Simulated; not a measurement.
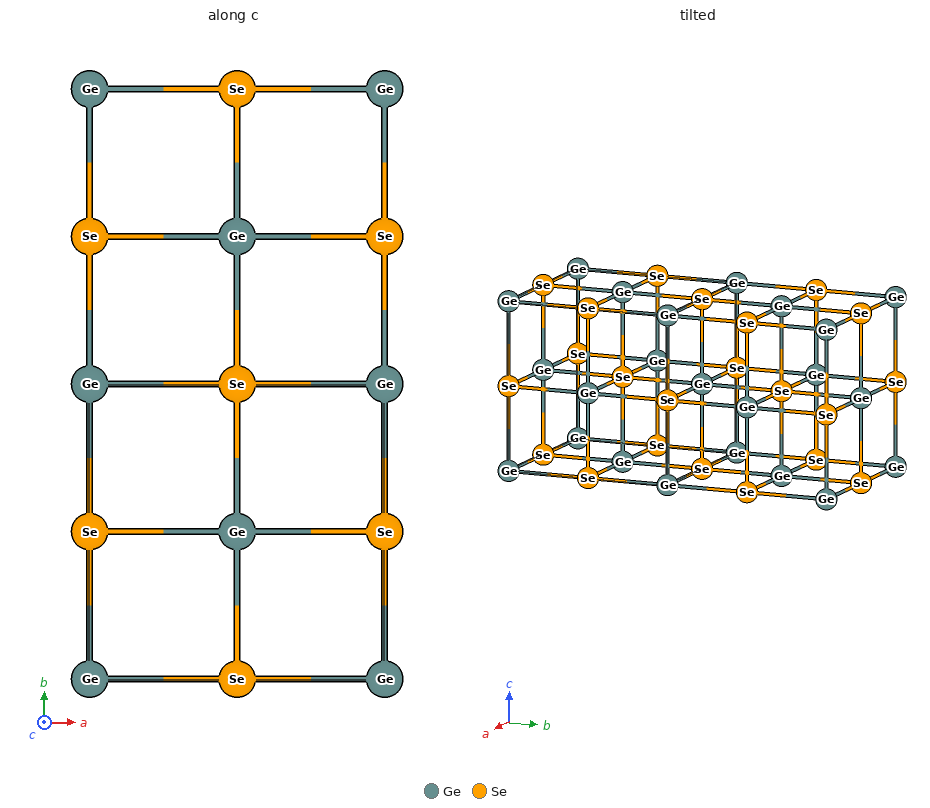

Ball-and-stick representation of a periodic structure, projected along the c axis and slightly off an axis. Shown are 1×2×1 repeats of the conventional unit cell, one of them outlined in solid lines.

GeSe, space group Fm-3m (No. 225), a = 5.50 Å, b = 5.50 Å, c = 5.50 Å, α = 90.00°, β = 90.00°, γ = 90.00°.

Results below were computed with an electronic-structure code, DFT PBE+D3(BJ), scalar-relativistic, plane waves, PAW; the settings were a cutoff energy of 420 eV, k-points about 0.16 Å⁻¹ apart, no spin polarisation.

> Is it conducting or gapped at this level?

A semiconductor at this level, with a gap of 0.35 eV on the k-mesh (the true edges may lie between mesh points, so the gap can be somewhat smaller).

> What is the computed pressure?

The computed pressure is 3.0 GPa (compressed: it would expand).

The initial geometry was a structure listed in the Materials Project. The cell was then strained or its atoms displaced on purpose. The program was used for an electronic-structure calculation on it.

Timing: the PBE+D3(BJ) elastic-constant run behind this (2 atoms in its input) needed 39 s (wall time) on one thread of Intel Xeon Platinum 8259CL (Skylake/Cascade Lake), with a peak memory of 0.55 GiB. The host was shared, so the time is rough. The program was a development build.
